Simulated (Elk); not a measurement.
# BaVO3: moments or none

Wanted: the moments of BaVO3 and the energy gained by spin polarisation.

Main program and level: Elk 11.2.3 (patched build); PBE with U = 4.10 eV, J = 0.90 eV on V d; all-electron APW+lo, Dirac cores, scalar-relativistic bands.

### Step 1. Set-up

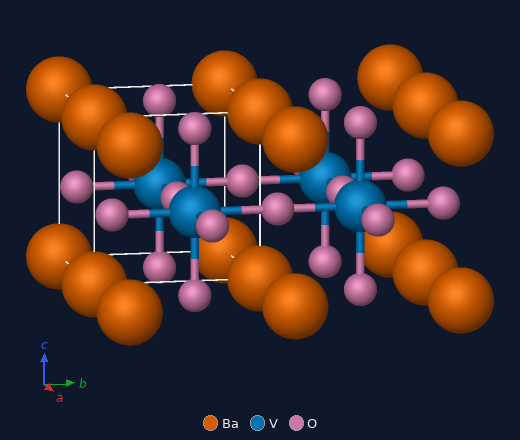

The starting structure, seen slightly off an axis (barium orange, vanadium blue, oxygen pink). 2×2×1 cells are drawn. Some periodic images of atoms are drawn too.

The cell comes from a database of computed structures and need not be the stable phase.

### Step 2. Start 1: ferro +

The parallel start comes first: it fits the smallest cell, keeps the most symmetry and shows whether parallel moments form. A Hubbard term is added for the open shell, at a value in common use.

The last three numbers of an atom's line are a seed field in its sphere. It points against the wanted moment and shrinks by the factor reducebf each loop.

elk.in

```
tasks
  0
  33
  73

xctype
  20

rgkmax
  7.0

nempty
  12

swidth
  0.005

reducebf
  0.6

epsengy
  1e-05

maxscl
  100

lmaxi
  3

spinpol
  .true.

sppath
  './'

avec
  7.52580594543 0.00000000000 0.00000000000
  0.00000000000 7.52580594543 0.00000000000
  0.00000000000 0.00000000000 7.52580594543

atoms
  3
  'Ba.in'
  1
  0.0000000000 0.0000000000 0.0000000000   0.000000 0.000000 0.000000
  'V.in'
  1
  0.5000000000 0.5000000000 0.5000000000   0.000000 0.000000 -0.200000
  'O.in'
  3
  0.5000000000 0.0000000000 0.5000000000   0.000000 0.000000 0.000000
  0.0000000000 0.5000000000 0.5000000000   0.000000 0.000000 0.000000
  0.5000000000 0.5000000000 0.0000000000   0.000000 0.000000 0.000000

ngridk
  6 6 6

dft+u
  1 1
  2 2 0.150672 0.033074

plot3d
  0 0 0
  1 0 0
  0 1 0
  0 0 1
  20 20 20
```

On the command line:

```sh
OMP_NUM_THREADS=4 elk
```

Numbers of over 12 decimals in the logs are rounded to 6 here.

Output:

```text
Warning(gndstate): forces or DFT+U at lmaxo under 8 : 6
  [figures from our tests cut]: type lmaxo 8 and lmaxapw 10

--- INFO.OUT ---
┌─────────────────────────┐
│ Elk code version 11.2.3 │
└─────────────────────────┘

All units are atomic (Hartree, Bohr, etc.)

┌─────────────────────────────────────────────────┐
│ Ground-state run starting from atomic densities │
└─────────────────────────────────────────────────┘

Lattice vectors :
   7.525805945       0.000000000       0.000000000
   0.000000000       7.525805945       0.000000000
   0.000000000       0.000000000       7.525805945

Reciprocal lattice vectors :
  0.8348853734       0.000000000       0.000000000
   0.000000000      0.8348853734       0.000000000
   0.000000000       0.000000000      0.8348853734

Unit cell volume      :    426.2447543
Brillouin zone volume :   0.5819431464

Muffin-tin inner radius fraction :   0.1000000000E-01

Nuclei treated as point charges

Species : 1 (Ba)
 parameters loaded from : Ba.in
 name : barium
 nuclear charge    :   -56.00000000
 electronic charge :    56.00000000
 atomic mass :    250331.8071
 muffin-tin radius :    2.800000000
 number of radial points in muffin-tin :   1393
 inner part over the whole radius :   0.9950032293E-02
 number on inner part of muffin-tin    :    996
 approximate nuclear radius :   0.9171481901E-04
 number of mesh points to nuclear radius :    504
 atomic positions (lattice), magnetic fields (Cartesian) :
  1 :   0.00000000  0.00000000  0.00000000    0.00000000  0.00000000  0.00000000

Species : 2 (V)
 parameters loaded from : V.in
 name : vanadium
 nuclear charge    :   -23.00000000
 electronic charge :    23.00000000
 atomic mass :    92860.67382
 muffin-tin radius :    2.121658842
 number of radial points in muffin-tin :    993
 inner part over the whole radius :   0.9973880535E-02
 number on inner part of muffin-tin    :    697
 approximate nuclear radius :   0.6897515165E-04
 number of mesh points to nuclear radius :    329
 atomic positions (lattice), magnetic fields (Cartesian) :
  1 :   0.50000000  0.50000000  0.50000000    0.00000000  0.00000000 -0.20000000

Species : 3 (O)
 parameters loaded from : O.in
 name : oxygen
 nuclear charge    :   -8.000000000
 electronic charge :    8.000000000
 atomic mass :    29165.12205
 muffin-tin radius :    1.591244131
 number of radial points in muffin-tin :    593
 inner part over the whole radius :   0.9850562725E-02
 number on inner part of muffin-tin    :    406
 approximate nuclear radius :   0.5115538663E-04
 number of mesh points to nuclear radius :    174
 atomic positions (lattice), magnetic fields (Cartesian) :
  1 :   0.50000000  0.00000000  0.50000000    0.00000000  0.00000000  0.00000000
  2 :   0.00000000  0.50000000  0.50000000    0.00000000  0.00000000  0.00000000
  3 :   0.50000000  0.50000000  0.00000000    0.00000000  0.00000000  0.00000000

Total number of atoms per unit cell :    5
Total muffin-tin volume :    182.5888571
 ratio of muffin-tin to unit cell volume :   0.4283662269

Spin treatment :
 spin-polarised
 global magnetic field (Cartesian) :    0.000000000       0.000000000       0.000000000
 collinear magnetisation in z-direction

Number of Bravais lattice symmetries :   48
Number of crystal symmetries         :   48
Crystal has inversion symmetry
Real symmetric eigensolver will be used

k-point grid :      6     6     6
k-point offset :    0.000000000       0.000000000       0.000000000
k-point set is reduced with full crystal symmetry group
Total number of k-points :       20

Muffin-tin radius times maximum |G+k| :    7.000000000
 using average radius
Maximum |G+k| for APW functions       :    3.609962626
Maximum (1/2)|G+k|²                   :    6.515915079
Maximum |G| for potential and density :    12.00000000
Constant for pseudocharge density :    8
 order of it for each species :   15  15  15
 order of it for pair densities of each species (exact exchange by exxq0 0: 15) :   15  12   5
Radial integration step length :    1

G-vector grid sizes :     30    30    30
Number of G-vectors :    12533

Maximum angular momentum used for
 APW functions            :    8
 outer part of muffin-tin :    6
 inner part of muffin-tin :    3

Total nuclear charge    :   -103.0000000
Total core charge       :    52.00000000
Total valence charge    :    51.00000000
Total excess charge     :    0.000000000
Total electronic charge :    103.0000000

Effective Wigner radius, rₛ :   0.9959657513

Number of empty states         :     60
Total number of valence states :    172
Total number of core states    :     52

Third-order local-orbitals added for an l without core states : T
Total number of local-orbitals :     60

Exchange-correlation functional :     20     0     0
 Perdew-Burke-Ernzerhof, Phys. Rev. Lett. 77, 3865 (1996)
 gradient requirement :    1
 generalised gradient approximation (GGA)

DFT+U calculation
 fully localised limit (FLL)
 see Phys. Rev. B 52, R5467 (1995)
 species : 2 (V), l = 2, U =   0.15067200, J =   0.03307400

Smearing type :    3
 Fermi-Dirac
Smearing width :   0.5000000000E-02
Effective electronic temperature (K) :    1578.875124

Mixing type :    3
 Broyden mixing, J. Phys. A: Math. Gen. 17, L317 (1984)

Kohn-Sham potential initialised from atomic data

┌──────────────────────────────┐
│ Self-consistent loop started │
└──────────────────────────────┘

┌─────────────────┐
│ Loop number : 1 │
└─────────────────┘

Energies :
 Fermi                       :     0.216154
 sum of occupied eigenvalues :     -5679.9525283583
 electron kinetic            :      9870.5380026683
 core electron kinetic       :      9474.6262506233
 Coulomb                     :     -18916.386664598
 Coulomb potential           :     -15194.964917632
 nuclear-nuclear             :     -990.23680940208
 electron-nuclear            :     -20677.313131338
 Hartree                     :      2751.1632761423
 Madelung                    :     -11318.904205782
 xc potential                :     -355.48905528636
 xc effective B-field        :    -0.21488988678728E-01
 external B-field            :      0.000000
 exchange                    :     -264.82922580924
 correlation                 :     -4.895817
 DFT+U                       :     0.20576710497624E-01
 electron entropic           :    -0.38908084864946E-02
 total energy                :     -9315.5570192915
 (external B-field energy excluded from total)

Density of states at Fermi energy :    46.73783357
 (states/Hartree/unit cell)

Estimated indirect band gap :   0.1170416967E-01
 from k-point 13 to k-point 3
Estimated direct band gap   :   0.1801169815E-01
 at k-point 12

Charges :
 core                        :    52.00000000
[...]
total in muffin-tins        :   0.8274155784
 total moment                :   0.9963106190

┌─────────────────┐
│ Loop number : 2 │
└─────────────────┘

Energies :
 Fermi                       :     0.230095
 sum of occupied eigenvalues :     -5679.8581944326
 electron kinetic            :      9871.7164218515
 core electron kinetic       :      9475.7711647867
 Coulomb                     :     -18916.234392453
 Coulomb potential           :     -15195.159289140
 nuclear-nuclear             :     -990.23680940208
 electron-nuclear            :     -20676.796641452
 Hartree                     :      2750.7990584011
 Madelung                    :     -11318.654747883
 xc potential                :     -356.38144948916
 xc effective B-field        :    -0.21717703657823E-01
 external B-field            :      0.000000
 exchange                    :     -264.81851235784
 correlation                 :     -4.895405
 DFT+U                       :     0.19333051324676E-01
 electron entropic           :    -0.38041588547281E-02
 total energy                :     -9314.2163589930
 (external B-field energy excluded from total)

Density of states at Fermi energy :    46.02626360
 (states/Hartree/unit cell)

Estimated indirect band gap :   0.1175110119E-01
 from k-point 13 to k-point 3
Estimated direct band gap   :   0.1813897603E-01
 at k-point 12

Charges :
 core                        :    52.00000000
 valence                     :    51.00000000
 interstitial                :    6.705781339
 muffin-tins (core leakage)
  species : 1 (Ba)
   atom 1                    :    53.61678950     (  0.5240859672E-05)
  species : 2 (V)
   atom 1                    :    19.70385275     ( -0.2121679472E-06)
  species : 3 (O)
   atom 1                    :    7.657858806     ( -0.1502452593E-06)
   atom 2                    :    7.657858806     ( -0.1502452593E-06)
   atom 3                    :    7.657858806     ( -0.1502452593E-06)
 total in muffin-tins        :    96.29421866
 total calculated charge     :    102.9994950
 total charge                :    103.0000000
 error                       :   0.5049618952E-03

Moments :
 interstitial                :   0.1800315752
 muffin-tins
  species : 1 (Ba)
   atom 1                    :   0.1171015742E-01
  species : 2 (V)
   atom 1                    :   0.8558209459
  species : 3 (O)
   atom 1                    :  -0.1589905725E-01
   atom 2                    :  -0.1589905725E-01
   atom 3                    :  -0.1589905725E-01
 total in muffin-tins        :   0.8198339316
 total moment                :   0.9998655068

RMS change in Kohn-Sham potential (target) :    2.957580717     (  0.1000000000E-05)
Absolute change in total energy (target)   :    1.340660298     (  0.1000000000E-04)

[... loops 3 to 24 left out ...]

┌──────────────────┐
│ Loop number : 25 │
└──────────────────┘

Energies :
 Fermi                       :     0.315227
 sum of occupied eigenvalues :     -5666.2037808894
 electron kinetic            :      9872.9631056924
 core electron kinetic       :      9474.0700730971
 Coulomb                     :     -18918.141809645
 Coulomb potential           :     -15188.156714881
 nuclear-nuclear             :     -990.23680940208
 electron-nuclear            :     -20687.327158330
 Hartree                     :      2759.4221580867
 Madelung                    :     -11324.063452205
 xc potential                :     -350.97656935249
 xc effective B-field        :    -0.33602528034230E-01
 external B-field            :      0.000000
 exchange                    :     -264.56400769591
 correlation                 :     -4.916675
 DFT+U                       :     0.47039493775855E-01
 electron entropic           :    -0.37741015280723E-02
 total energy                :     -9314.6161213853
 (external B-field energy excluded from total)

Density of states at Fermi energy :    45.00708940
 (states/Hartree/unit cell)

Estimated indirect band gap :   0.1524856757E-01
 from k-point 13 to k-point 8
Estimated direct band gap   :   0.1874260877E-01
 at k-point 12

Charges :
 core                        :    52.00000000
 valence                     :    51.00000000
 interstitial                :    7.052896964
 muffin-tins (core leakage)
  species : 1 (Ba)
   atom 1                    :    53.80035720     (  0.5092601455E-05)
  species : 2 (V)
   atom 1                    :    20.78345454     ( -0.2123378646E-06)
  species : 3 (O)
   atom 1                    :    7.121097098     ( -0.1469017610E-06)
   atom 2                    :    7.121097098     ( -0.1469017610E-06)
   atom 3                    :    7.121097098     ( -0.1469017610E-06)
 total in muffin-tins        :    95.94710304
 total calculated charge     :    102.9997221
 total charge                :    103.0000000
 error                       :   0.2779065291E-03

Moments :
 interstitial                :   0.1087656834
 muffin-tins
  species : 1 (Ba)
   atom 1                    :  -0.5822925476E-02
  species : 2 (V)
   atom 1                    :    1.097421302
  species : 3 (O)
   atom 1                    :  -0.6682574847E-01
   atom 2                    :  -0.6682574847E-01
   atom 3                    :  -0.6682574847E-01
 total in muffin-tins        :   0.8911211313
 total moment                :   0.9998868147

RMS change in Kohn-Sham potential (target) :   0.2034309243E-06 (  0.1000000000E-05)
Absolute change in total energy (target)   :   0.8971859643E-05 (  0.1000000000E-04)

Convergence targets achieved

┌──────────────────┐
│ Loop number : 26 │
└──────────────────┘

Energies :
 Fermi                       :     0.315227
 sum of occupied eigenvalues :     -5666.2037842902
 electron kinetic            :      9872.9631088671
 core electron kinetic       :      9474.0700715846
 Coulomb                     :     -18918.141815428
 Coulomb potential           :     -15188.156707698
 nuclear-nuclear             :     -990.23680940208
 electron-nuclear            :     -20687.327177284
 Hartree                     :      2759.4221712580
 Madelung                    :     -11324.063461580
 xc potential                :     -350.97658293297
 xc effective B-field        :    -0.33602602357296E-01
 external B-field            :      0.000000
 exchange                    :     -264.56400797585
 correlation                 :     -4.916675
 DFT+U                       :     0.47039591373339E-01
 electron entropic           :    -0.37741015015826E-02
 total energy                :     -9314.6161241924
 (external B-field energy excluded from total)

Density of states at Fermi energy :    45.00708706
 (states/Hartree/unit cell)

Estimated indirect band gap :   0.1524858032E-01
 from k-point 13 to k-point 8
Estimated direct band gap   :   0.1874260422E-01
 at k-point 12

Charges :
 core                        :    52.00000000
 valence                     :    51.00000000
 interstitial                :    7.052896894
 muffin-tins (core leakage)
  species : 1 (Ba)
   atom 1                    :    53.80035719     (  0.5092600844E-05)
  species : 2 (V)
   atom 1                    :    20.78345613     ( -0.2123381009E-06)
  species : 3 (O)
   atom 1                    :    7.121096596     ( -0.1469017055E-06)
   atom 2                    :    7.121096596     ( -0.1469017055E-06)
   atom 3                    :    7.121096596     ( -0.1469017055E-06)
 total in muffin-tins        :    95.94710311
 total calculated charge     :    102.9997221
 total charge                :    103.0000000
 error                       :   0.2779063095E-03

Moments :
 interstitial                :   0.1087659538
 muffin-tins
  species : 1 (Ba)
   atom 1                    :  -0.5822957266E-02
  species : 2 (V)
   atom 1                    :    1.097421521
  species : 3 (O)
   atom 1                    :  -0.6682589926E-01
   atom 2                    :  -0.6682589926E-01
   atom 3                    :  -0.6682589926E-01
 total in muffin-tins        :   0.8911208662
 total moment                :   0.9998868200

┌──────────────────────────────┐
│ Self-consistent loop stopped │
└──────────────────────────────┘

Warning : forces or DFT+U at lmaxo under 8 : 6

Wrote STATE.OUT
```

Elapsed: 3 min, on 4 threads of Arm Neoverse V2, shared host; peak memory 0.52 GiB; 11 min of CPU time.

Spin moment in the muffin-tin sphere by atom:

```tsv
atom	spin moment in the muffin-tin sphere (μB)
Ba1	-0.01
V2	1.10
O3	-0.07
O4	-0.07
O5	-0.07
```

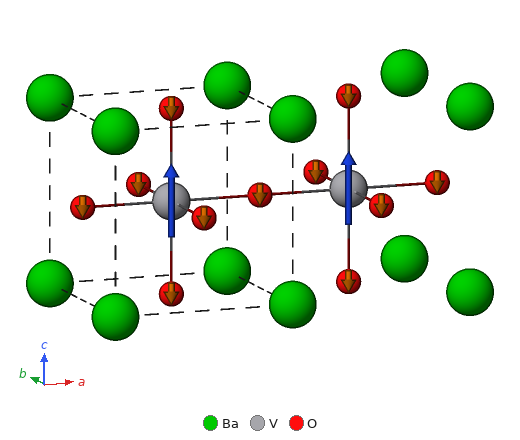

Spin moment in the muffin-tin sphere as arrows, the longest 1.10 μB. Up and down stand for the sign. Arrows give size and sign along the axis of quantisation, drawn up and down the page. Each arrow also spans its atom, so small moments look longer than they are. The two directions have two colours. 2×1×1 cells are drawn. Some periodic images of atoms are drawn too.

Numbers from this step:

```
density of states at the Fermi level : 1.654 states/eV/cell
moment between the spheres           : 0.1088 μB
magnetization                        : 0.9999 μB
final state                          : ferromagnetic
```

After 26 cycles the largest moment stands at 1.10 μB.

(Continued in part 2 of 2.)

[Logs and program files are shortened in this print: banners, set-up blocks, solver, clock and traceback lines can be left out without a mark of their own.]

[Logs are printed without paths, hosts, clocks, repeated set-up lines and the standing remarks that a program may print on its own settings, such as how far it seeks lower states.]

[Hosts, paths, dates, database ids (printed as entryN), source tags and the programs' standing remarks are cut or masked in the printed files.]

[Where a cell is said to come from a database of computed structures, the database is the Materials Project.]
